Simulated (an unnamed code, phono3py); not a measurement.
# BAs (F-43m): thermal conductivity with phono3py

Aim: with force constants in hand, see how mesh, solver, isotopes and boundaries change the conductivity of BAs.

Experimental results on record:
- thermal conductivity 1160 W/m/K near room temperature (given in “Boron isotope effect on the thermal conductivity of boron arsenide single crystals”, 2019, arxiv:1910.02152)
- thermal conductivity 1000 W/m/K near room temperature (given in “Thermal expansion coefficient and lattice anharmonicity of cubic boron arsenide”, 2019, arxiv:1903.01668)

Main program and level: the unnamed code and phono3py 4.10.0; DFT LDA, scalar-relativistic, plane waves, PAW, in the first sound run; inputs show where later runs differ.

### Step 1. The starting structure

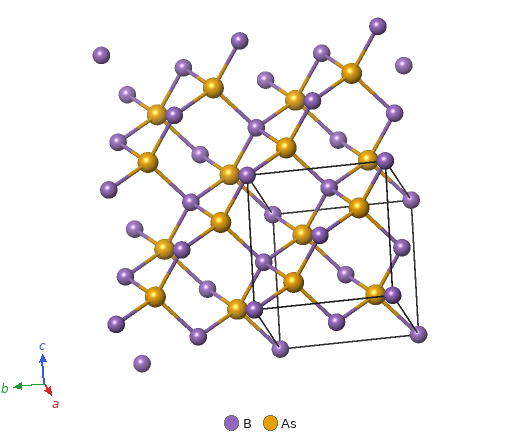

The cell as given, from a free direction (boron purple, arsenic orange). 1×2×2 cells are drawn. This picture shows the conventional cell, with its axes. Bonds to atoms that aren't drawn are left out. Some periodic images of atoms are drawn too.

### Step 2. Where the constants come from

File input.yaml:

```yaml
crystal:
  lattice:
    - [0.0, 2.3660419825, 2.3660419825]
    - [2.3660419825, 0.0, 2.3660419825]
    - [2.3660419825, 2.3660419825, 0.0]
  atoms:
    - { symbol: B, position: [0.0, 0.0, 0.0] }
    - { symbol: As, position: [0.25, 0.25, 0.25] }
kpoints:
  mp_grid: { grid: [8, 8, 8] }
hamiltonian:
  xc: lda
scf:
  occupations: { method: fixed }
output:
  eigenvalues: true
phonons:
  method: fd
  dielectric: true
  supercell: [4, 4, 4]
  temperatures: { t_max: 1000, t_step: 50 }
  qpath:
    path:
      - [[0.0, 0.0, 0.0], [0.5, 0.0, 0.5], [0.5, 0.25, 0.75], [0.375, 0.375, 0.75], [0.0, 0.0, 0.0], [0.5, 0.5, 0.5], [0.625, 0.25, 0.625], [0.5, 0.25, 0.75], [0.5, 0.5, 0.5], [0.375, 0.375, 0.75]]
      - [[0.625, 0.25, 0.625], [0.5, 0.0, 0.5]]
    npoints: 10
  third_order: { supercell: [4, 4, 4], pair_cutoff: 5.307 }
  lattice_thermal_conductivity:
    qmesh: [23, 23, 23]
    temperatures: [100.0, 150.0, 200.0, 300.0, 400.0, 500.0, 600.0, 800.0]
    isotope_mass_variance: [{ species: As, variance: 0.0 }, { species: B, variance: 0.001354 }]
    solution: relaxation_time
```

Started as:

```bash
> dft run input.yaml --threads 18 --pin off --max-ram 92160MiB --backend cuda --events-out ev --progress --plain --runs-dir out
```

It took 5.4 min on 1 × NVIDIA GB200 with 18 threads of Arm Neoverse V2, shared host; peak memory 4.7 GiB; 51 min of CPU time.

Numbers from this step:

- highest frequency: 740.7 cm⁻¹
- κ at 300 K (relaxation time): 1070 W/m/K
- dipole term: run
- third-order blocks: 2102

### Step 3. Relaxation-time solution

The base run: each mode relaxes on its own with natural isotopes, and rates are split into normal and umklapp parts.

This step: DFT LDA, scalar-relativistic, plane waves, PAW; phono3py on the unnamed code's force constants (phono3py 4.10.0).

File phono3py.yaml:

```yaml
phono3py:
  version: "4.10.0"
  frequency_unit_conversion_factor: 15.633302
  symmetry_tolerance: 1.00000e-05

physical_unit:
  atomic_mass: "AMU"
  length: "angstrom"

space_group:
  type: "F-43m"
  number: 216
  Hall_symbol: "F -4 2 3"

primitive_matrix:
- [  1.000000000000000,  0.000000000000000,  0.000000000000000 ]
- [  0.000000000000000,  1.000000000000000,  0.000000000000000 ]
- [  0.000000000000000,  0.000000000000000,  1.000000000000000 ]

supercell_matrix:
- [   4,   0,   0 ]
- [   0,   4,   0 ]
- [   0,   0,   4 ]

# [primitive_cell block left out]
unit_cell:
  lattice:
  - [     0.000000000000000,     2.366041982500000,     2.366041982500000 ] # a
  - [     2.366041982500000,     0.000000000000000,     2.366041982500000 ] # b
  - [     2.366041982500000,     2.366041982500000,     0.000000000000000 ] # c
  points:
  - symbol: B # 1
    coordinates: [  0.000000000000000,  0.000000000000000,  0.000000000000000 ]
    mass: 10.810000
    reduced_to: 1
  - symbol: As # 2
    coordinates: [  0.250000000000000,  0.250000000000000,  0.250000000000000 ]
    mass: 74.921595
    reduced_to: 2

# [supercell block left out]
phonon_supercell_matrix:
- [   4,   0,   0 ]
- [   0,   4,   0 ]
- [   0,   0,   4 ]

# [phonon_primitive_cell block left out]
# [phonon_supercell block left out]
nac:
  born_effective_charge:
  - # 1 (B)
    - [ -0.539462000504067,  0.000000000000000,  0.000000000000000 ]
    - [  0.000000000000000, -0.539462000504067,  0.000000000000000 ]
    - [  0.000000000000000,  0.000000000000000, -0.539462000504067 ]
  - # 2 (As)
    - [  0.539462000504067,  0.000000000000000,  0.000000000000000 ]
    - [  0.000000000000000,  0.539462000504067,  0.000000000000000 ]
    - [  0.000000000000000,  0.000000000000000,  0.539462000504067 ]
  dielectric_constant:
    - [  9.661073176460462,  0.000000000000000,  0.000000000000000 ]
    - [  0.000000000000000,  9.661073176460464,  0.000000000000000 ]
    - [  0.000000000000000,  0.000000000000000,  9.661073176460459 ]
  unit_conversion_factor: 14.399645
```

Started as:

```bash
> phono3py phono3py.yaml --mesh 23 23 23 --br --isotope --nu --ts 100 150 200 300 400 500 600 800
```

Output:

```text
Rust backend (phonors) using rayon (8 threads).
Running in phono3py.load mode.
Spglib version 2.8.0
----------------------------- General settings -----------------------------
Run mode: conductivity-RTA
HDF5 data compression filter: gzip
Crystal structure was read from "phono3py.yaml".
Supercell (dim): [4 4 4]
Phonon supercell (dim-fc2): [4 4 4]
Primitive matrix:
  [1. 0. 0.]
  [0. 1. 0.]
  [0. 0. 1.]
Spacegroup: F-43m (216)
Use -v option to watch primitive cell, unit cell, and supercell structures.
NAC parameters were read from "phono3py.yaml".
fc3 was read from "fc3.hdf5".
fc2 was read from "fc2.hdf5".
----------------------------- Force constants ------------------------------
Max drift of fc3: 0.00060000 (xyz) 0.00060000 (xyz) 0.00060000 (xyz)
Max drift of fc2: 0.00070000 (xx) 0.00070000 (xx)
--------------------------- Calculation settings ---------------------------
Non-analytical term correction (NAC): True
NAC unit conversion factor:  14.39964
BZ integration: Tetrahedron-method
Temperature:  100.0  150.0  200.0  300.0  400.0 ... 800.0
Cutoff frequency: 0.01
Mesh sampling: [ 23 23 23 ]
Generating grid system ... [ 23 23 23 ]
fc3-r2q-transformation over three atoms: True
========================== Warning ==========================
 Phonon frequency of band index 1 at Gamma is calculated to be 0.041358.
 But this frequency is forced to be zero.
=============================================================
========================== Warning ==========================
 Phonon frequency of band index 2 at Gamma is calculated to be 0.041358.
 But this frequency is forced to be zero.
=============================================================
========================== Warning ==========================
 Phonon frequency of band index 3 at Gamma is calculated to be 0.041358.
 But this frequency is forced to be zero.
=============================================================
--------------------------- Phonon calculations ----------------------------
Use NAC by Gonze et al. (no real space sum in current implementation)
  PRB 50, 13035(R) (1994), PRB 55, 10355 (1997)
  G-cutoff distance: 1.39, Number of G-points: 307, Lambda: 0.45
Running harmonic phonon calculations...
-------------------- Lattice thermal conductivity (RTA) --------------------
Running heat capacity calculations...
Running velocity calculations...
Running isotope scattering calculations with tetrahedron method...
======================= Grid point 0 (1/364) =======================
q-point: ( 0.00  0.00  0.00)
Boundary mean free path (millimeter): 1000.000
Mass variance parameters: 1.35e-03 0.00e+00
Number of triplets: 364
Frequency     group velocity (x, y, z)     |gv|
   0.041   (   0.000    0.000    0.000)    0.000
   0.041   (   0.000    0.000   -0.000)    0.000
   0.041   (   0.000    0.000    0.000)    0.000
  20.995   (   0.000    0.000   -0.000)    0.000
  20.995   (   0.000    0.000    0.000)    0.000
  20.995   (  -0.000    0.000    0.000)    0.000
======================= Grid point 1 (2/364) =======================
q-point: ( 0.04  0.00  0.00)
Boundary mean free path (millimeter): 1000.000
Mass variance parameters: 1.35e-03 0.00e+00
Number of triplets: 1156
Frequency     group velocity (x, y, z)     |gv|
   0.703   ( -25.143   25.143   25.143)   43.549
   0.703   ( -25.143   25.143   25.143)   43.549
   1.274   ( -45.951   45.951   45.951)   79.590
  20.973   (   1.557   -1.557   -1.557)    2.696
  20.973   (   1.557   -1.557   -1.557)    2.696
  21.129   (  -0.520    0.520    0.520)    0.900
[361 grid points left out]
======================= Grid point 2943 (364/364) =======================
q-point: (-0.26  0.48  0.22)
Boundary mean free path (millimeter): 1000.000
Mass variance parameters: 1.35e-03 0.00e+00
Number of triplets: 3180
Frequency     group velocity (x, y, z)     |gv|
   6.712   (   7.652    2.983   -0.000)    8.213
   7.701   (  -2.547   16.851   -0.000)   17.042
   8.047   (   1.393  -17.658    0.000)   17.713
  18.905   (   0.501   -0.284   -0.000)    0.576
  19.245   (  -2.450    0.059    0.000)    2.451
  21.497   (  -0.020   -1.721    0.000)    1.721
=================== End of collection of collisions ===================
----------- Thermal conductivity (W/m-k) with tetrahedron method -----------
#  T(K)        xx         yy         zz         yz         xz         xy
  100.0    2189.822   2189.822   2189.822     -0.000      0.000      0.000
  150.0    1770.600   1770.600   1770.600     -0.000      0.000      0.000
  200.0    1462.437   1462.437   1462.437     -0.000      0.000      0.000
  300.0    1067.872   1067.872   1067.872     -0.000      0.000      0.000
  400.0     836.439    836.439    836.439     -0.000      0.000      0.000
  500.0     686.353    686.353    686.353     -0.000      0.000      0.000
  600.0     581.568    581.568    581.568     -0.000      0.000      0.000
  800.0     445.237    445.237    445.237     -0.000      0.000      0.000

Thermal conductivity related properties were written into
"kappa-m232323.hdf5".
Summary of calculation was written in "phono3py.yaml".
```

It took 5.4 min on 8 threads; peak memory 0.1 GiB; 43 min of CPU time.

Numbers from this step:

```
κ at 300 K                                       : 1068 W/m/K
κ xx, yy, zz at 300 K                            : 1068, 1068, 1068 W/m/K
normal share of three-phonon scattering at 300 K : 0.828
```

W/m/K. Kappa, by row:

```
T (K)     xx     yy     zz  yz  xz  xy
  100   2190   2190   2190   0   0   0
  150   1771   1771   1771   0   0   0
  200   1462   1462   1462   0   0   0
  300   1068   1068   1068   0   0   0
  400  836.4  836.4  836.4   0   0   0
  500  686.4  686.4  686.4   0   0   0
  600  581.6  581.6  581.6   0   0   0
  800  445.2  445.2  445.2   0   0   0
```

Lattice thermal conductivity, xx against temperature:

```
temperature (K)  lattice thermal conductivity, xx (W/m/K)
            100                                      2190
            150                                      1771
            200                                      1462
            300                                      1068
            400                                       836
            500                                       686
            600                                       582
            800                                       445
```

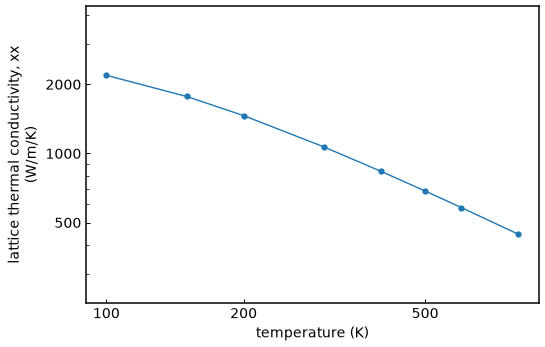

Lattice thermal conductivity, xx, plotted against temperature.

The mean scattering rate at 300 K by frequency:

```
frequency (THz)  normal (1/ps)  umklapp (1/ps)
           0.46         7.9e-4          3.5e-5
           1.39        0.00311          3.0e-4
           2.32         0.0083         0.00216
           3.24        0.00669          8.8e-4
           4.17        0.00413          7.9e-4
           5.09        0.00264          4.4e-4
           6.02        0.00197          3.2e-4
           6.95        0.00308          1.9e-4
           7.87        0.00925          7.5e-4
           8.80         0.0101         0.00289
           9.73         0.0131         0.00648
          10.65              -               -
          11.58              -               -
          12.50              -               -
          13.43              -               -
          14.36              -               -
          15.28              -               -
          16.21              -               -
          17.14              -               -
          18.06              -               -
          18.99         0.0267           0.014
          19.91         0.0131         0.00154
          20.84        0.00795          5.7e-8
          21.77         0.0577          0.0226
```

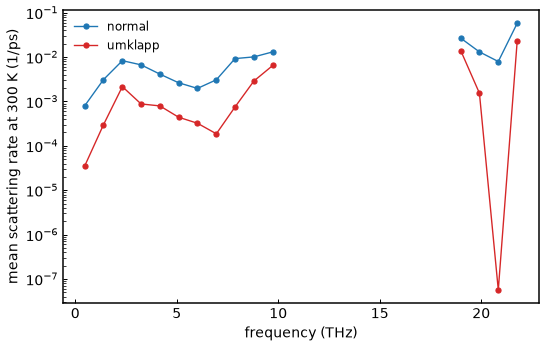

Mean scattering rate at 300 K, plotted against frequency.

The base value at 300 K is 1068 W/(m K).

The lattice thermal conductivity, xx is 1068 W/m/K at 300 K, going as T^-0.9 above 200 K.

### Step 4. Two programs, one set of constants

This step: DFT LDA, scalar-relativistic, plane waves, PAW (unnamed code).

The unnamed code's figure includes its coherence part. Comparison, by row:

```
T (K)  unnamed RTA (W/m/K)  phono3py RTA (W/m/K)  difference (%)
  100                2201                  2190            -0.5
  150                1776                  1771           -0.28
  200                1466                  1462           -0.27
  300                1070                  1068           -0.19
  400               837.8                 836.4           -0.17
  500               687.4                 686.4           -0.15
  600               582.4                 581.6           -0.14
  800               445.9                 445.2           -0.16
```

### Step 5. Without isotopes, third order supercell 4×4×4, supercell 4×4×4

Leaving out the isotope term shows how much the natural mass disorder scatters.

This step: DFT LDA, scalar-relativistic, plane waves, PAW; phono3py on the unnamed code's force constants (phono3py 4.10.0).

phono3py.yaml is that of step 3.

Started as:

```bash
> phono3py phono3py.yaml --mesh 23 23 23 --br --ts 100 150 200 300 400 500 600 800
```

Output:

```text
[banner, memory and clock lines left out]
Rust backend (phonors) using rayon (8 threads).
Running in phono3py.load mode.
Spglib version 2.8.0
----------------------------- General settings -----------------------------
Run mode: conductivity-RTA
HDF5 data compression filter: gzip
Crystal structure was read from "phono3py.yaml".
Supercell (dim): [4 4 4]
Phonon supercell (dim-fc2): [4 4 4]
Primitive matrix:
  [1. 0. 0.]
  [0. 1. 0.]
  [0. 0. 1.]
Spacegroup: F-43m (216)
Use -v option to watch primitive cell, unit cell, and supercell structures.
NAC parameters were read from "phono3py.yaml".
fc3 was read from "fc3.hdf5".
fc2 was read from "fc2.hdf5".
----------------------------- Force constants ------------------------------
Max drift of fc3: 0.00060000 (xyz) 0.00060000 (xyz) 0.00060000 (xyz)
Max drift of fc2: 0.00070000 (xx) 0.00070000 (xx)
--------------------------- Calculation settings ---------------------------
Non-analytical term correction (NAC): True
NAC unit conversion factor:  14.39964
BZ integration: Tetrahedron-method
Temperature:  100.0  150.0  200.0  300.0  400.0 ... 800.0
Cutoff frequency: 0.01
Mesh sampling: [ 23 23 23 ]
Generating grid system ... [ 23 23 23 ]
fc3-r2q-transformation over three atoms: True
========================== Warning ==========================
 Phonon frequency of band index 1 at Gamma is calculated to be 0.041358.
 But this frequency is forced to be zero.
========================== Warning ==========================
 Phonon frequency of band index 2 at Gamma is calculated to be 0.041358.
 But this frequency is forced to be zero.
========================== Warning ==========================
 Phonon frequency of band index 3 at Gamma is calculated to be 0.041358.
 But this frequency is forced to be zero.
--------------------------- Phonon calculations ----------------------------
  PRB 50, 13035(R) (1994), PRB 55, 10355 (1997)
  G-cutoff distance: 1.39, Number of G-points: 307, Lambda: 0.45
Running harmonic phonon calculations...
-------------------- Lattice thermal conductivity (RTA) --------------------
Running heat capacity calculations...
Running velocity calculations...
======================= Grid point 0 (1/364) =======================
q-point: ( 0.00  0.00  0.00)
Boundary mean free path (millimeter): 1000.000
Number of triplets: 364
Frequency     group velocity (x, y, z)     |gv|
   0.041   (   0.000    0.000    0.000)    0.000
   0.041   (   0.000    0.000   -0.000)    0.000
   0.041   (   0.000    0.000    0.000)    0.000
  20.995   (   0.000    0.000   -0.000)    0.000
  20.995   (   0.000    0.000    0.000)    0.000
  20.995   (  -0.000    0.000    0.000)    0.000
======================= Grid point 1 (2/364) =======================
q-point: ( 0.04  0.00  0.00)
Boundary mean free path (millimeter): 1000.000
Number of triplets: 1156
Frequency     group velocity (x, y, z)     |gv|
   0.703   ( -25.143   25.143   25.143)   43.549
   0.703   ( -25.143   25.143   25.143)   43.549
   1.274   ( -45.951   45.951   45.951)   79.590
  20.973   (   1.557   -1.557   -1.557)    2.696
  20.973   (   1.557   -1.557   -1.557)    2.696
  21.129   (  -0.520    0.520    0.520)    0.900
[361 grid points left out]
======================= Grid point 2943 (364/364) =======================
q-point: (-0.26  0.48  0.22)
Boundary mean free path (millimeter): 1000.000
Number of triplets: 3180
Frequency     group velocity (x, y, z)     |gv|
   6.712   (   7.652    2.983   -0.000)    8.213
   7.701   (  -2.547   16.851   -0.000)   17.042
   8.047   (   1.393  -17.658    0.000)   17.713
  18.905   (   0.501   -0.284   -0.000)    0.576
  19.245   (  -2.450    0.059    0.000)    2.451
  21.497   (  -0.020   -1.721    0.000)    1.721
=================== End of collection of collisions ===================
----------- Thermal conductivity (W/m-k) with tetrahedron method -----------
#  T(K)        xx         yy         zz         yz         xz         xy
  100.0    3181.311   3181.311   3181.311     -0.000      0.000      0.000
  150.0    2317.920   2317.920   2317.920     -0.000      0.000      0.000
  200.0    1819.474   1819.474   1819.474     -0.000      0.000      0.000
  300.0    1270.557   1270.557   1270.557     -0.000      0.000      0.000
  400.0     974.751    974.751    974.751     -0.000      0.000      0.000
  500.0     789.550    789.550    789.550     -0.000      0.000      0.000
  600.0     662.848    662.848    662.848     -0.000      0.000      0.000
  800.0     501.073    501.073    501.073     -0.000      0.000      0.000

Thermal conductivity related properties were written into
"kappa-m232323.hdf5".
Summary of calculation was written in "phono3py.yaml".
```

Run time: 5.4 min. Hardware: 8 threads; peak memory 0.11 GiB.

This step gave:

- κ at 300 K: 1271 W/m/K
- κ xx, yy, zz at 300 K: 1271, 1271, 1271 W/m/K

W/m/K. Kappa, by row:

```
T (K)     xx     yy     zz  yz  xz  xy
  100   3181   3181   3181   0   0   0
  150   2318   2318   2318   0   0   0
  200   1819   1819   1819   0   0   0
  300   1271   1271   1271   0   0   0
  400  974.8  974.8  974.8   0   0   0
  500  789.5  789.5  789.5   0   0   0
  600  662.8  662.8  662.8   0   0   0
  800  501.1  501.1  501.1   0   0   0
```

κ at 300 K goes from 1068 in the base run to 1271 W/(m K).

(Part 1 of 3 ends here.)

[Logs are printed without paths, hosts, clocks, repeated set-up lines and the standing remarks that a program may print on its own settings, such as how far it seeks lower states.]

[Hosts, paths, dates, database ids (printed as entryN), source tags and the programs' standing remarks are cut or masked in the printed files.]

[A step with changed settings may run another functional than the one named; its input shows which.]

[Pressures of single members of a volume series are the stress at the run's cutoff; with an incomplete basis they can lie off −dE/dV of the same runs, and they are not shown converged.]
